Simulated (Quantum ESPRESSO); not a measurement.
# CaSe (Fm-3m): a volume series of phonon spectra

Aim: how the vibrations of CaSe shift with volume, and the expansion that follows.

Experimental results on record:
- heat capacity C_P per formula unit 48.1 J/mol/K near room temperature (given in “High-Throughput Prediction of Finite-Temperature Properties using the Quasi-Harmonic Approximation”, 2016, arXiv:1603.06924)

Method: DFT LDA, scalar-relativistic, plane waves, PseudoDojo norm-conserving pseudopotentials, in Quantum ESPRESSO 7.5.

The database entry behind the starting cell differs from later determinations by our own check (0.1 to 0.3 % short, probably kX units), so it need not match the best structure at ambient conditions.

## (1) Set-up

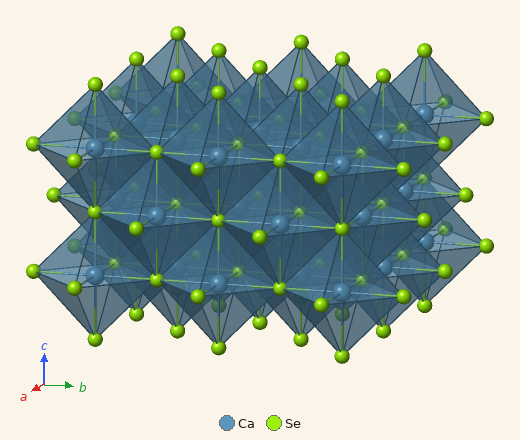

The cell as given, slightly off an axis (calcium blue, selenium green). 2×2×1 cells are drawn. This picture shows the conventional cell, with its axes. Some periodic images of atoms are drawn too.

## (2) A first coarse run

A cheap single point shows whether the cell is a metal or an insulator and how far it is from rest; that sets the k-mesh and the occupations of what follows.

Input file probe.in:

```
 &control
    calculation='scf',
    prefix='x',
    outdir='./tmp',
    pseudo_dir='./pseudo',
    tprnfor=.true.,
    tstress=.true.,
    verbosity='high',
 /
 &system
    ibrav=0,
    nat=2,
    ntyp=2,
    ecutwfc=86.0,
    occupations='smearing',
    smearing='gaussian',
    degauss=0.01,
 /
 &electrons
    conv_thr=1.0d-07,
    mixing_beta=0.7,
    electron_maxstep=100,
 /
ATOMIC_SPECIES
 Ca     40.0780  Ca.upf
 Se     78.9710  Se.upf
CELL_PARAMETERS angstrom
     0.000000000    2.956000000    2.956000000
     2.956000000    0.000000000    2.956000000
     2.956000000    2.956000000    0.000000000
ATOMIC_POSITIONS crystal
 Ca     0.000000000   0.000000000   0.000000000
 Se     0.500000000   0.500000000   0.500000000
K_POINTS automatic
 6 6 6 0 0 0
```

The run is started by

```bash
OMP_NUM_THREADS=1 mpirun -n 4 pw.x -nk 4 -in probe.in > probe.out
```

Log:

```text
Program PWSCF v.7.5

     This program is part of the open-source Quantum ESPRESSO suite
     for quantum simulation of materials; please cite
         "P. Giannozzi et al., J. Phys.:Condens. Matter 21 395502 (2009);
         "P. Giannozzi et al., J. Phys.:Condens. Matter 29 465901 (2017);
         "P. Giannozzi et al., J. Chem. Phys. 152 154105 (2020);
     in publications or presentations arising from this work. More details at

     Message from routine setup:
     using ibrav=0 with symmetry is DISCOURAGED, use correct ibrav instead

     G-vector sticks info
     --------------------
     sticks:   dense  smooth     PW     G-vecs:    dense   smooth      PW
     Sum        1483    1483    433                37461    37461    5817

     Using Slab Decomposition

     bravais-lattice index     =            0
     lattice parameter (alat)  =       7.8998  a.u.
     unit-cell volume          =     348.6100 (a.u.)^3
     number of atoms/cell      =            2
     number of atomic types    =            2
     number of electrons       =        26.00
     number of Kohn-Sham states=           17
     kinetic-energy cutoff     =      86.0000  Ry
     charge density cutoff     =     344.0000  Ry
     scf convergence threshold =      1.0E-07
     mixing beta               =       0.7000
     number of iterations used =            8  plain     mixing
     Exchange-correlation= SLA  PW   NOGX NOGC
                           (   1   4   0   0   0   0   0)

     celldm(1)=   7.899840  celldm(2)=   0.000000  celldm(3)=   0.000000
     celldm(4)=   0.000000  celldm(5)=   0.000000  celldm(6)=   0.000000

     crystal axes: (cart. coord. in units of alat)
               a(1) = (   0.000000   0.707107   0.707107 )
               a(2) = (   0.707107   0.000000   0.707107 )
               a(3) = (   0.707107   0.707107   0.000000 )

     reciprocal axes: (cart. coord. in units 2 pi/alat)
               b(1) = ( -0.707107  0.707107  0.707107 )
               b(2) = (  0.707107 -0.707107  0.707107 )
               b(3) = (  0.707107  0.707107 -0.707107 )

     PseudoPot. # 1 for Ca read from file:
     ./pseudo/Ca.upf
     Pseudo is Norm-conserving + core correction, Zval = 10.0
     Using radial grid of 1724 points,  6 beta functions with:
                l(1) =   0
                l(2) =   0
                l(3) =   1
                l(4) =   1
                l(5) =   2
                l(6) =   2

     PseudoPot. # 2 for Se read from file:
     ./pseudo/Se.upf
     Pseudo is Norm-conserving + core correction, Zval = 16.0
     Using radial grid of 1198 points,  6 beta functions with:
                l(1) =   0
                l(2) =   0
                l(3) =   1
                l(4) =   1
                l(5) =   2
                l(6) =   2

     atomic species   valence    mass     pseudopotential
     Ca               10.00    40.07800     Ca( 1.00)
     Se               16.00    78.97100     Se( 1.00)

     48 Sym. Ops., with inversion, found

                                    s                        frac. trans.

      isym =  1     identity

 cryst.   s( 1) = (     1          0          0      )
                  (     0          1          0      )
                  (     0          0          1      )

 cart.    s( 1) = (  1.0000000 -0.0000000  0.0000000 )
                  ( -0.0000000  1.0000000  0.0000000 )
                  ( -0.0000000  0.0000000  1.0000000 )

      isym =  2     180 deg rotation - cart. axis [0,0,1]

 cryst.   s( 2) = (     0          1         -1      )
                  (     1          0         -1      )
                  (     0          0         -1      )

 cart.    s( 2) = ( -1.0000000  0.0000000  0.0000000 )
                  (  0.0000000 -1.0000000  0.0000000 )
                  (  0.0000000 -0.0000000  1.0000000 )

      isym =  3     180 deg rotation - cart. axis [0,1,0]

 cryst.   s( 3) = (     0         -1          1      )
                  (     0         -1          0      )
                  (     1         -1          0      )

 cart.    s( 3) = ( -1.0000000 -0.0000000 -0.0000000 )
                  (  0.0000000  1.0000000 -0.0000000 )
                  (  0.0000000  0.0000000 -1.0000000 )

      isym =  4     180 deg rotation - cart. axis [1,0,0]

 cryst.   s( 4) = (    -1          0          0      )
                  (    -1          0          1      )
                  (    -1          1          0      )

 cart.    s( 4) = (  1.0000000  0.0000000 -0.0000000 )
                  ( -0.0000000 -1.0000000 -0.0000000 )
                  ( -0.0000000 -0.0000000 -1.0000000 )

      isym =  5     180 deg rotation - cart. axis [1,1,0]

 cryst.   s( 5) = (    -1          0          1      )
[...]
cart.    s( 5) = ( -0.0000000  1.0000000 -0.0000000 )
[...]
isym =  6     180 deg rotation - cart. axis [1,-1,0]

 cryst.   s( 6) = (     0         -1          0      )
[...]
cart.    s( 6) = (  0.0000000 -1.0000000 -0.0000000 )
[...]
isym =  7      90 deg rotation - cart. axis [0,0,-1]

 cryst.   s( 7) = (     0          1          0      )
[...]
cart.    s( 7) = (  0.0000000  1.0000000  0.0000000 )
[...]
isym =  8      90 deg rotation - cart. axis [0,0,1]

 cryst.   s( 8) = (     1          0         -1      )
[...]
cart.    s( 8) = ( -0.0000000 -1.0000000  0.0000000 )
[...]
isym =  9     180 deg rotation - cart. axis [1,0,1]

 cryst.   s( 9) = (    -1          1          0      )
[...]
cart.    s( 9) = (  0.0000000  0.0000000  1.0000000 )
[...]
isym = 10     180 deg rotation - cart. axis [-1,0,1]

 cryst.   s(10) = (     0          0         -1      )
[...]
cart.    s(10) = ( -0.0000000  0.0000000 -1.0000000 )
[...]
isym = 11      90 deg rotation - cart. axis [0,1,0]

 cryst.   s(11) = (     0          0          1      )
[...]
cart.    s(11) = ( -0.0000000 -0.0000000  1.0000000 )
[...]
isym = 12      90 deg rotation - cart. axis [0,-1,0]

 cryst.   s(12) = (     1         -1          0      )
[...]
cart.    s(12) = (  0.0000000 -0.0000000 -1.0000000 )
[...]
isym = 13     180 deg rotation - cart. axis [0,1,1]

 cryst.   s(13) = (     1          0          0      )
[...]
cart.    s(13) = ( -1.0000000  0.0000000 -0.0000000 )
[...]
1.0000   1.0000   1.0000   1.0000   1.0000   0.0000   0.0000   0.0000
     0.0000

          k = 0.2357 0.2357-0.2357 (  4693 PWs)   bands (ev):

   -38.9610 -38.9610 -38.9530 -38.9529 -38.9529 -32.2243 -13.5500 -13.4641
   -13.4641  -4.2183   4.4104   6.1593   6.1593  10.9332  11.8823  11.8823
    13.0885

     occupation numbers
     1.0000   1.0000   1.0000   1.0000   1.0000   1.0000   1.0000   1.0000
     1.0000   1.0000   1.0000   1.0000   1.0000   0.0000   0.0000   0.0000
     0.0000

          k =-0.3536-0.3536 0.3536 (  4664 PWs)   bands (ev):

   -38.9610 -38.9610 -38.9529 -38.9529 -38.9529 -32.2225 -13.5798 -13.4661
   -13.4661  -4.0274   3.8058   5.9238   5.9238  11.5227  12.4721  12.4994
    12.4994

     occupation numbers
     1.0000   1.0000   1.0000   1.0000   1.0000   1.0000   1.0000   1.0000
     1.0000   1.0000   1.0000   1.0000   1.0000   0.0000   0.0000   0.0000
     0.0000

          k = 0.2357 0.0000-0.0000 (  4705 PWs)   bands (ev):

[...]
11.6060

     occupation numbers
[...]
0.0000

          k = 0.3536 0.1179-0.1179 (  4690 PWs)   bands (ev):

[...]
12.5458

     occupation numbers
[...]
0.0000

          k =-0.2357-0.4714 0.4714 (  4694 PWs)   bands (ev):

[...]
12.8197

     occupation numbers
[...]
0.0000

          k =-0.1179-0.3536 0.3536 (  4693 PWs)   bands (ev):

[...]
12.6972

     occupation numbers
[...]
0.0000

          k = 0.0000-0.2357 0.2357 (  4711 PWs)   bands (ev):

[...]
occupation numbers
[...]
k = 0.4714 0.0000-0.0000 (  4696 PWs)   bands (ev):

[...]
occupation numbers
[...]
k =-0.1179-0.5893 0.5893 (  4696 PWs)   bands (ev):

[...]
occupation numbers
[...]
k =-0.0000-0.4714 0.4714 (  4694 PWs)   bands (ev):

[...]
occupation numbers
[...]
k =-0.7071 0.0000 0.0000 (  4720 PWs)   bands (ev):

[...]
13.0448

     occupation numbers
[...]
0.0000

          k =-0.2357-0.4714 0.7071 (  4687 PWs)   bands (ev):

[...]
12.7080

     occupation numbers
[...]
0.0000

          k =-0.1179-0.3536 0.5893 (  4694 PWs)   bands (ev):

   -38.9611 -38.9610 -38.9529 -38.9529 -38.9528 -32.2205 -13.5424 -13.5061
   -13.4837  -4.0528   4.5805   5.3082   5.7882  11.4435  11.5171  12.7445
    12.9180

     occupation numbers
     1.0000   1.0000   1.0000   1.0000   1.0000   1.0000   1.0000   1.0000
     1.0000   1.0000   1.0000   1.0000   1.0000   0.0000   0.0000   0.0000
     0.0000

          k =-0.7071 0.2357 0.0000 (  4686 PWs)   bands (ev):

   -38.9612 -38.9609 -38.9530 -38.9529 -38.9528 -32.2199 -13.5325 -13.5062
   -13.4984  -4.0848   4.8395   5.5458   5.6074  10.3279  12.1864  12.3506
    12.8275

     occupation numbers
     1.0000   1.0000   1.0000   1.0000   1.0000   1.0000   1.0000   1.0000
     1.0000   1.0000   1.0000   1.0000   1.0000   0.0000   0.0000   0.0000
     0.0000

     the Fermi energy is     8.4585 ev

!    total energy              =    -320.01915073 Ry
     estimated scf accuracy    <       0.00000006 Ry
     smearing contrib. (-TS)   =      -0.00000000 Ry
     internal energy E=F+TS    =    -320.01915073 Ry

     The total energy is F=E-TS. E is the sum of the following terms:
     one-electron contribution =    -171.06048938 Ry
     hartree contribution      =      90.70783226 Ry
     xc contribution           =     -62.35583909 Ry
     ewald contribution        =    -177.31065453 Ry

     convergence has been achieved in   6 iterations

     Forces acting on atoms (cartesian axes, Ry/au):

     atom    1 type  1   force =     0.00000000    0.00000000    0.00000000
     atom    2 type  2   force =     0.00000000    0.00000000   -0.00000000
     The non-local contrib.  to forces
     atom    1 type  1   force =     0.00000000    0.00000000   -0.00000000
     atom    2 type  2   force =     0.00000000   -0.00000000   -0.00000000
     The ionic contribution  to forces
     atom    1 type  1   force =    -0.00000000   -0.00000000   -0.00000000
     atom    2 type  2   force =    -0.00000000    0.00000000   -0.00000000
     The local contribution  to forces
     atom    1 type  1   force =     0.00000000   -0.00000000   -0.00000000
     atom    2 type  2   force =     0.00000000    0.00000000    0.00000000
     The core correction contribution to forces
     atom    1 type  1   force =     0.00000000    0.00000000   -0.00000000
     atom    2 type  2   force =    -0.00000000    0.00000000    0.00000000
     The Hubbard contrib.    to forces
     atom    1 type  1   force =     0.00000000    0.00000000    0.00000000
     atom    2 type  2   force =     0.00000000    0.00000000    0.00000000
     The SCF correction term to forces
     atom    1 type  1   force =     0.00000000    0.00000000   -0.00000000
     atom    2 type  2   force =     0.00000000   -0.00000000    0.00000000

     Total force =     0.000000     Total SCF correction =     0.000000

     Computing stress (Cartesian axis) and pressure

          total   stress  (Ry/bohr**3)                   (kbar)     P=      -31.91
  -0.00021689  -0.00000000  -0.00000000          -31.91       -0.00       -0.00
  -0.00000000  -0.00021689  -0.00000000           -0.00      -31.91       -0.00
  -0.00000000  -0.00000000  -0.00021689           -0.00       -0.00      -31.91

     kinetic stress (kbar)  51507.54     -0.00      0.00
                               -0.00  51507.54      0.00
                                0.00      0.00  51507.54

     local   stress (kbar)  -7661.37     -0.00     -0.00
                               -0.00  -7661.37     -0.00
                               -0.00     -0.00  -7661.37

     nonloc. stress (kbar) -25233.69     -0.00      0.00
                               -0.00 -25233.69     -0.00
                                0.00     -0.00 -25233.69

     hartree stress (kbar)  12758.84      0.00      0.00
                                0.00  12758.84      0.00
                                0.00      0.00  12758.84

     exc-cor stress (kbar)   6116.32      0.00      0.00
                                0.00   6116.32      0.00
                                0.00      0.00   6116.32

     corecor stress (kbar) -12579.27     -0.00     -0.00
                               -0.00 -12579.27      0.00
                               -0.00      0.00 -12579.27

     ewald   stress (kbar) -24940.28     -0.00      0.00
                               -0.00 -24940.28      0.00
                                0.00      0.00 -24940.28

     hubbard stress (kbar)      0.00      0.00      0.00
                                0.00      0.00      0.00
                                0.00      0.00      0.00

     DFT-D   stress (kbar)      0.00      0.00      0.00
[...]
XDM     stress (kbar)      0.00      0.00      0.00
[...]
dft-nl  stress (kbar)      0.00      0.00      0.00
                                0.00      0.00      0.00
                                0.00      0.00      0.00

     TS-vdW  stress (kbar)      0.00      0.00      0.00
                                0.00      0.00      0.00
                                0.00      0.00      0.00

     MDB     stress (kbar)      0.00      0.00      0.00
                                0.00      0.00      0.00
                                0.00      0.00      0.00

     3D-RISM stress (kbar)      0.00      0.00      0.00
                                0.00      0.00      0.00
                                0.00      0.00      0.00

     Writing all to output data dir ./tmp/x.save/ :
     XML data file, charge density, pseudopotentials, collected wavefunctions

   JOB DONE.
```

It took 4 s on 4 MPI ranks of Intel Xeon 6975P-C (Granite Rapids), shared host.

Numbers from this step:

| Item | Value |
| --- | --- |
| volume per atom | 25.83 Å³ |
| pressure | -3.191 GPa |
| gap on the k-mesh | 1.875 eV |

The start is under -3.2 GPa at this level and looks like an insulator or semiconductor on this mesh.

(Continued in part 2 of 8.)

[Logs are printed without paths, hosts, clocks, repeated set-up lines and the standing remarks that a program may print on its own settings, such as how far it seeks lower states.]

[Hosts, paths, dates, database ids (printed as entryN), source tags and the programs' standing remarks are cut or masked in the printed files.]

[A step with changed settings may run another functional than the one named; its input shows which.]

[Of the runs on displaced cells, only some may be shown.]
